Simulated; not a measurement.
# Run report: Gd$_{8}$Ru$_{16}$N, geometry relaxation (part 1 of 5)

- system: Gd$_{8}$Ru$_{16}$N (defect cell, 25 atoms in the cell)
- method: DFT PBEsol, scalar-relativistic, plane waves, PAW, spin-polarised

The structure derives from a Materials Project entry. It belongs to a series of runs on one base structure; here: N_i, charge +0, atoms relaxed at the host's cell. Figures and captions count atoms from 1; the log counts them from 0 in places.

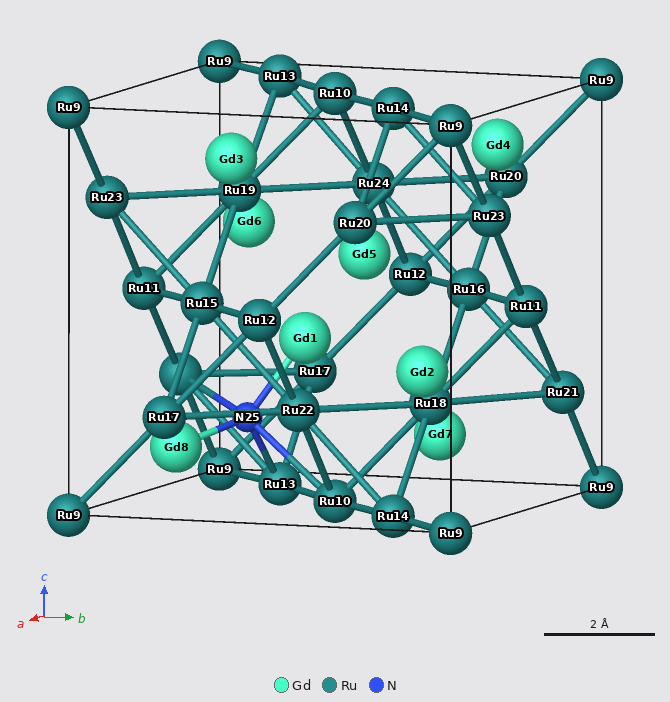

Figure 1. The input geometry (ball-and-stick view of the cell of the calculation, seen slightly off an axis; atoms are numbered from 1 in the order of the input). An atom can appear more than once, as a periodic image.

## Input file
```yaml
crystal:
  lattice:
    - [-5.2817160389, -3.0494001768, 4.3120672295]
    - [5.2817160389, -3.0494001768, 4.3120672295]
    - [0.0, 6.0988003537, 4.3120672295]
  atoms:
    - { symbol: Gd, position: [0.3817296789, 0.373620294, 0.3798505827], spin: 7.69 }
    - { symbol: Gd, position: [0.8756161866, 0.8756161866, 0.3756161866], spin: 7.69 }
    - { symbol: Gd, position: [0.8756161866, 0.3756161866, 0.8756161866], spin: 7.69 }
    - { symbol: Gd, position: [0.3756161866, 0.8756161866, 0.8756161866], spin: 7.69 }
    - { symbol: Gd, position: [0.6256060995, 0.6256060995, 0.6256060995], spin: 7.69 }
    - { symbol: Gd, position: [0.1256060995, 0.1256060995, 0.6256060995], spin: 7.69 }
    - { symbol: Gd, position: [0.1256060995, 0.6256060995, 0.1256060995], spin: 7.69 }
    - { symbol: Gd, position: [0.6257974829, 0.132419669, 0.1300998911], spin: 7.69 }
    - { symbol: Ru, position: [0.9982673818, 0.9982673818, 0.9982673818], spin: -0.21 }
    - { symbol: Ru, position: [0.4982673818, 0.4982673818, 0.9982673818], spin: -0.21 }
    - { symbol: Ru, position: [0.4982673818, 0.9982673818, 0.4982673818], spin: -0.21 }
    - { symbol: Ru, position: [0.9982673818, 0.4982673818, 0.4982673818], spin: -0.21 }
    - { symbol: Ru, position: [0.2336080629, 0.2497556692, -1.07475e-05], spin: -0.21 }
    - { symbol: Ru, position: [0.7497233148, 0.7497233148, 0.0012199325], spin: -0.21 }
    - { symbol: Ru, position: [0.7497233148, 0.2497233148, 0.5012199325], spin: -0.21 }
    - { symbol: Ru, position: [0.2497233148, 0.7497233148, 0.5012199325], spin: -0.21 }
    - { symbol: Ru, position: [0.0012199325, 0.2497233148, 0.2497233148], spin: -0.21 }
    - { symbol: Ru, position: [0.5012199325, 0.7497233148, 0.2497233148], spin: -0.21 }
    - { symbol: Ru, position: [0.5012199325, 0.2497233148, 0.7497233148], spin: -0.21 }
    - { symbol: Ru, position: [0.0012199325, 0.7497233148, 0.7497233148], spin: -0.21 }
    - { symbol: Ru, position: [0.2368653605, -0.0089162344, 0.2578308666], spin: -0.21 }
    - { symbol: Ru, position: [0.7497233148, 0.5012199325, 0.2497233148], spin: -0.21 }
    - { symbol: Ru, position: [0.7497233148, 0.0012199325, 0.7497233148], spin: -0.21 }
    - { symbol: Ru, position: [0.2497233148, 0.5012199325, 0.7497233148], spin: -0.21 }
    - { symbol: "N", position: [0.4213938119, 0.2386739831, 0.183965097] }
basis:
  ecutwfc: 420
  xc_grid: 2
kpoints:
  mp_grid: { grid: [3, 3, 3], shift: [0.0, 0.0, 0.0] }
hamiltonian:
  xc: pbesol
scf:
  occupations: { method: gaussian, width: 0.05 }
  lower_state_search: "off"
output:
  forces: true
  stress: false
  eigenvalues: true
  populations: true
  write_density: true
  write_potential: true
  elf: true
  volumetric_format: npy
magnetization:
  spin_polarized: true
relax:
  adjacent_minimum: "off"
  f_tol: 0.03
  max_steps: 40
```

Hardware: 8 threads of AMD EPYC (Zen 3), 24 GiB of memory available, shared host.

Launch command:
```bash
dft run input.yaml --threads 8 --pin off --max-ram 14336MiB --backend cpu --events-out ev --progress --plain --runs-dir out
```

## The program's output
```
Gd: projections on atomic orbitals take those of the free atom [Kr 4d10] 4f7 5s2 5p6 5d1 6s2, of charge +0.00 (hamiltonian.pseudopotentials.projection_atoms); the dataset's partial waves leave at most 2.5e-4 of an orbital's norm unspanned inside its sphere
Engine: dft, x86_64-unknown-linux-gnu
Pseudopotentials: kind: paw
Pseudopotential: Gd, paw, valence charge 18, recommended cutoff 420 eV (normal), Gd.paw
Pseudopotential: Ru, paw, valence charge 16, recommended cutoff 420 eV (normal), Ru.paw
Pseudopotential: N, paw, valence charge 5, recommended cutoff 420 eV (normal), N.paw
Functional definition: PBEsol
  exchange = pbesol_x
  correlation = pbesol_c
Crystal: 25 atoms, lattice volume = 416.703 Å³
Basis set: ecut = 420 eV, 8217 PW (Γ), exchange–correlation on 100×100×100 points (8 copies of the dense FFT grid, shifted against one another)
Bands: 282, of which v1, the nominal top of the filled ones, is band 203 counted from 1 (202 counted from 0)
Symmetry: 1 space group operations
Space group: P1 (ITA 1), of the structure as read, at distance tolerance 7.5e-5 Å
Magnetic group: BNS 1.1 (UNI 1), of the structure as read, at distance tolerance 7.5e-5 Å
k-points: 14 of 27 (time reversal used)
Non-local potential: Gd, projectors of the file, l = 0: 3, l = 1: 2, l = 2: 2, l = 3: 3
Non-local potential: Ru, projectors of the file, l = 0: 3, l = 1: 2, l = 2: 2, l = 3: 1
Non-local potential: N, projectors of the file, l = 0: 2, l = 1: 2, l = 2: 1
PAW form: soft (Blöchl's): semilocal exchange-correlation on the pseudo side does not see the compensation charge
PAW frozen core: Gd, regenerated for the run's functional, and the local potential with it (the file was generated under x = pbe(κ = 0.804, μ = 0.2195149727645171), c = pbe(β = 0.06672455060314922))
PAW frozen core: Ru, regenerated for the run's functional, and the local potential with it (the file was generated under x = pbe(κ = 0.804, μ = 0.2195149727645171), c = pbe(β = 0.06672455060314922))
PAW frozen core: N, regenerated for the run's functional, and the local potential with it (the file was generated under x = pbe(κ = 0.804, μ = 0.2195149727645171), c = pbe(β = 0.06672455060314922))
PAW one-centre angular grid: Gd, 590 points (default); XC on 64 Gauss nodes
PAW one-centre angular grid: Ru, 590 points (default); XC on 64 Gauss nodes
PAW one-centre angular grid: N, 110 points (default); XC on 64 Gauss nodes
Initial density: superposition of atomic densities (chi_scale 0.1, normalization cell, long waves kept (reshape's long-wave potential 0.17 eV rms))
Starting moments: Σ|m| = 64.88 μB on 24 of 25 sites
Initial wavefunctions: pseudopotential atomic-orbital guess
Functional: x = pbesol(κ = 0.804, μ = 0.12345679012345678), c = pbesol(β = 0.046)
SCF iter   1: F=—  HF=-167360.225812 eV  |F-HF|=—  |Δ(HF+E_count)|=         —  Δρ=5.50e-1 (↑2.31e-1 ↓5.50e-1)  dr2=3.76e3  dr2_m=1.73e2  M=24.032 μB ∫|m|=26.165 μB  β_m=0.03  ethr=3.10e-3  ⟨swp⟩=5.9  Hψ=24900  notcnv=0  defer=319
Mixer restart at iter 1: flushing history
preconditioner: auto → Kerker (q_TF=auto, 2.715 Å⁻¹)  [metal: Δε(μ)=0.001 eV  Ē_g=8.819 eV  σ=0.050 eV  W_gap=0.01  n_scr=146 (ndim 8)  ℏωp=29.4 eV  f_vac=0.000  D(μ)=37.07/eV (n_scr^D=460)]
spin=Collinear: Kerker preconditioning applied to the charge; magnetization (m = ρ↑ − ρ↓) channel mixes plain (no charge-response kernel on spin).
SCF iter   2: F=—  HF=-167309.781045 eV  |F-HF|=—  |Δ(HF+E_count)|=    5.04e1  Δρ=2.24e-1 (↑2.00e-1 ↓2.24e-1)  dr2=1.01e3  dr2_m=5.67e1  M=42.658 μB ∫|m|=48.713 μB  β_m=0.04  ethr=3.10e-3  ⟨swp⟩=2.6  Hψ=12784  notcnv=0  defer=1320
Mixer restart at iter 2: flushing history
SCF iter   3: F=—  HF=-167295.208332 eV  |F-HF|=—  |Δ(HF+E_count)|=    1.46e1  Δρ=1.87e-1 (↑1.76e-1 ↓1.87e-1)  dr2=4.23e2  dr2_m=8.22e1  M=53.365 μB ∫|m|=58.258 μB  β_m=0.06  ethr=3.10e-3  ⟨swp⟩=2.6  Hψ=10866  notcnv=0  defer=1310
Mixer restart at iter 3: flushing history
SCF iter   4: F=—  HF=-167284.757365 eV  |F-HF|=—  |Δ(HF+E_count)|=    1.05e1  Δρ=1.98e-1 (↑1.60e-1 ↓1.98e-1)  dr2=2.49e2  dr2_m=9.48e1  M=56.044 μB ∫|m|=61.330 μB  β_m=0.06  ethr=3.10e-3  ⟨swp⟩=3.3  Hψ=10762  notcnv=0  defer=1311
Mixer restart at iter 4: flushing history
SCF iter   5: F=—  HF=-167278.291874 eV  |F-HF|=—  |Δ(HF+E_count)|=    6.47e0  Δρ=1.89e-1 (↑1.50e-1 ↓1.89e-1)  dr2=1.88e2  dr2_m=8.88e1  M=56.089 μB ∫|m|=61.554 μB  β_m=0.08  ethr=3.10e-3  ⟨swp⟩=2.7  Hψ=10120  notcnv=0  defer=1261
Mixer restart at iter 5: flushing history
SCF iter   6: F=—  HF=-167271.780963 eV  |F-HF|=—  |Δ(HF+E_count)|=    6.51e0  Δρ=1.75e-1 (↑1.37e-1 ↓1.75e-1)  dr2=1.26e2  dr2_m=7.88e1  M=55.780 μB ∫|m|=61.584 μB  β_m=0.12  ethr=3.10e-3  ⟨swp⟩=3.5  Hψ=10800  notcnv=0  defer=1261
Mixer restart at iter 6: flushing history
SCF iter   7: F=—  HF=-167266.254252 eV  |F-HF|=—  |Δ(HF+E_count)|=    5.53e0  Δρ=1.55e-1 (↑1.22e-1 ↓1.55e-1)  dr2=7.05e1  dr2_m=6.49e1  M=55.043 μB ∫|m|=61.564 μB  β_m=0.62  ethr=3.10e-3  ⟨swp⟩=3.8  Hψ=12658  notcnv=0  defer=1233
Mixer restart at iter 7: flushing history
SCF iter   8: F=—  HF=-167257.400807 eV  |F-HF|=—  |Δ(HF+E_count)|=    8.85e0  Δρ=7.64e-2 (↑5.26e-2 ↓7.64e-2)  dr2=2.86e1  dr2_m=1.25e1  M=53.619 μB ∫|m|=60.829 μB  β_m=1.00  ethr=3.10e-3  ⟨swp⟩=3.8  Hψ=14451  notcnv=0  defer=1218
SCF iter   9: F=—  HF=-167253.800673 eV  |F-HF|=—  |Δ(HF+E_count)|=    3.60e0  Δρ=1.75e-2 (↑1.02e-2 ↓1.75e-2)  dr2=2.66e0  dr2_m=2.91e-1  M=53.075 μB ∫|m|=60.142 μB  β_m=0.30  ethr=3.10e-3  ⟨swp⟩=3.7  Hψ=16153  notcnv=0  defer=1257
Mixer restart at iter 9: flushing history
spin-set hold released at iteration 9 (site moments contracting): the magnetisation degrees of freedom join the quasi-Newton model from the next iteration; the mixer history was flushed
SCF iter  10: F=—  HF=-167260.858528 eV  |F-HF|=—  |Δ(HF+E_count)|=    7.06e0  Δρ=1.32e-2 (↑7.66e-3 ↓1.32e-2)  dr2=1.32e0  dr2_m=1.69e-1  M=53.066 μB ∫|m|=60.182 μB  β_m=0.65  ethr=6.57e-4  ⟨swp⟩=2.9  Hψ=10312  notcnv=0  defer=1271
SCF iter  11: F=—  HF=-167267.754640 eV  |F-HF|=—  |Δ(HF+E_count)|=    6.90e0  Δρ=1.00e-2 (↑1.00e-2 ↓8.60e-3)  dr2=3.83e0  dr2_m=9.11e-3  M=53.012 μB ∫|m|=60.246 μB  β_m=0.51  ethr=3.27e-4  ⟨swp⟩=4.4  Hψ=18127  notcnv=0  defer=1256
SCF iter  12: F=—  HF=-167267.525131 eV  |F-HF|=—  |Δ(HF+E_count)|=   2.30e-1  Δρ=2.17e-3 (↑2.17e-3 ↓2.07e-3)  dr2=9.61e-2  dr2_m=1.49e-3  M=52.991 μB ∫|m|=60.233 μB  β_m=0.65  ethr=3.27e-4  ⟨swp⟩=3.7  Hψ=11579  notcnv=0  defer=1255
SCF iter  13: F=—  HF=-167267.512097 eV  |F-HF|=—  |Δ(HF+E_count)|=   1.30e-2  Δρ=1.52e-3 (↑1.52e-3 ↓1.49e-3)  dr2=9.14e-2  dr2_m=4.22e-4  M=52.970 μB ∫|m|=60.171 μB  β_m=0.64  ethr=2.37e-5  ⟨swp⟩=3.0  Hψ=13919  notcnv=0  defer=1261
SCF iter  14: F=—  HF=-167267.506959 eV  |F-HF|=—  |Δ(HF+E_count)|=   5.14e-3  Δρ=9.87e-4 (↑9.87e-4 ↓8.69e-4)  dr2=3.17e-2  dr2_m=2.10e-4  M=52.963 μB ∫|m|=60.167 μB  β_m=0.58  ethr=2.26e-5  ⟨swp⟩=3.1  Hψ=11453  notcnv=0  defer=1261
SCF iter  15: F=—  HF=-167267.503973 eV  |F-HF|=—  |Δ(HF+E_count)|=   2.99e-3  Δρ=4.05e-4 (↑3.66e-4 ↓4.05e-4)  dr2=5.77e-3  dr2_m=7.31e-5  M=52.952 μB ∫|m|=60.140 μB  β_m=0.72  ethr=7.82e-6  ⟨swp⟩=2.4  Hψ=9874  notcnv=0  defer=1261
SCF iter  16: F=—  HF=-167267.501989 eV  |F-HF|=—  |Δ(HF+E_count)|=   1.98e-3  Δρ=5.38e-4 (↑5.06e-4 ↓5.38e-4)  dr2=1.12e-2  dr2_m=2.75e-5  M=52.952 μB ∫|m|=60.120 μB  β_m=0.72  ethr=1.43e-6  ⟨swp⟩=2.4  Hψ=12815  notcnv=0  defer=1261
SCF iter  17: F=—  HF=-167267.501352 eV  |F-HF|=—  |Δ(HF+E_count)|=   6.37e-4  Δρ=1.74e-4 (↑1.74e-4 ↓1.59e-4)  dr2=1.08e-3  dr2_m=5.30e-6  M=52.950 μB ∫|m|=60.115 μB  β_m=0.59  ethr=1.43e-6  ⟨swp⟩=2.0  Hψ=8712  notcnv=0  defer=1261
SCF iter  18: F=—  HF=-167267.501274 eV  |F-HF|=—  |Δ(HF+E_count)|=   7.79e-5  Δρ=7.65e-5 (↑7.65e-5 ↓6.75e-5)  dr2=1.42e-4  dr2_m=3.40e-6  M=52.951 μB ∫|m|=60.117 μB  β_m=0.61  ethr=2.66e-7  ⟨swp⟩=1.9  Hψ=10210  notcnv=0  defer=1261
SCF iter  19: F=—  HF=-167267.501285 eV  |F-HF|=—  |Δ(HF+E_count)|=   1.06e-5  Δρ=4.47e-5 (↑3.20e-5 ↓4.47e-5)  dr2=4.95e-5  dr2_m=1.73e-6  M=52.952 μB ∫|m|=60.118 μB  β_m=0.80  ethr=3.52e-8  ⟨swp⟩=2.1  Hψ=11380  notcnv=0  defer=1261
SCF iter  20: F=—  HF=-167267.501301 eV  |F-HF|=—  |Δ(HF+E_count)|=   1.67e-5  Δρ=6.46e-5 (↑6.46e-5 ↓5.26e-5)  dr2=1.17e-4  dr2_m=6.76e-7  M=52.952 μB ∫|m|=60.117 μB  β_m=0.59  ethr=5.56e-9  ⟨swp⟩=18.9  Hψ=81858  notcnv=0
SCF iter  21: F=-167267.501280 eV  HF=-167267.501291 eV  |F-HF|=1.12e-5  |Δ(HF+E_count)|=   1.04e-5  Δρ=2.05e-5 (↑1.58e-5 ↓2.05e-5)  dr2=1.19e-5  dr2_m=2.73e-7  M=52.952 μB ∫|m|=60.118 μB  ethr=5.56e-9  ⟨swp⟩=10.2  Hψ=59549  notcnv=0
SCF 1 converged in 21 iterations: F = -167267.501280 eV  dr2 = 1.19e-5
  greatest PAW one-centre occupation: 0.999 electrons in one spin orbital (limit 2), on the Gd atom at site 7 (counted from 0), in its partial waves of l = 0
relax step   1: F+E_penalty+E_count = -167267.50127984 eV  Δ(F+E_penalty+E_count) = +0.000e0 eV  max|allowed force component| = 9.895e0 eV/Å  Δτ_max = 0.0000 Å  (21 SCF iters, dr2 threshold 2.25e-5 eV, accepted)
Initial density: handed on by an earlier stage of this run
Starting moments: Σ|m| = 64.88 μB on 24 of 25 sites; this step starts from the density that it was given
Initial wavefunctions: those handed on with the density
iter 1 solved again at ethr=1.94e-3 eV; its pass at ethr=3.10e-3 eV (dr2=7.85e0 eV) is discarded
```

The PBEsol relaxation behind this (25 atoms in its input) took 21 min on 8 threads of AMD EPYC 7B13 (Zen 3). The machine was shared, and the program was a development build.
